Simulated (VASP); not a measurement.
# Electron bands of LaSb

LaSb (space group Fm3̄m, No. 225); a = 6.490 Å. The bands below were calculated in VASP with the LDA functional (a plane-wave cutoff of 350 eV and 8 × 8 × 8 k-points). Dots are the computed points. Zero is the Fermi level.

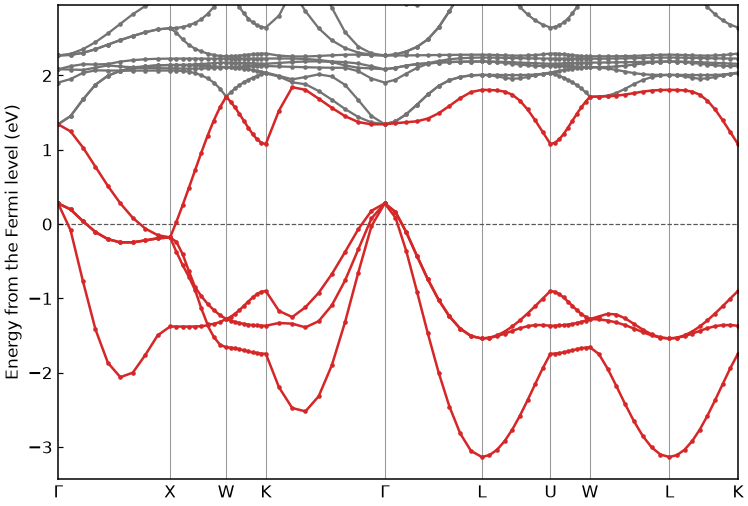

There is no gap: four bands pass through the Fermi level on the path. The lowest of them runs from −3.13 eV at L to 0.28 eV at Γ. Another, higher up, runs from −1.54 eV at L to 0.28 eV at Γ. Spin–orbit coupling is left out; with Sb in the crystal it would split and shift some of these bands, gaps included.

Run time: 19 s on 4 MPI ranks of AMD EPYC 9R14 (Zen 4), shared host (VASP, SCF and bands, LDA, LaSb, 2 atoms, k-mesh 8×8×8, cutoff 350 eV).
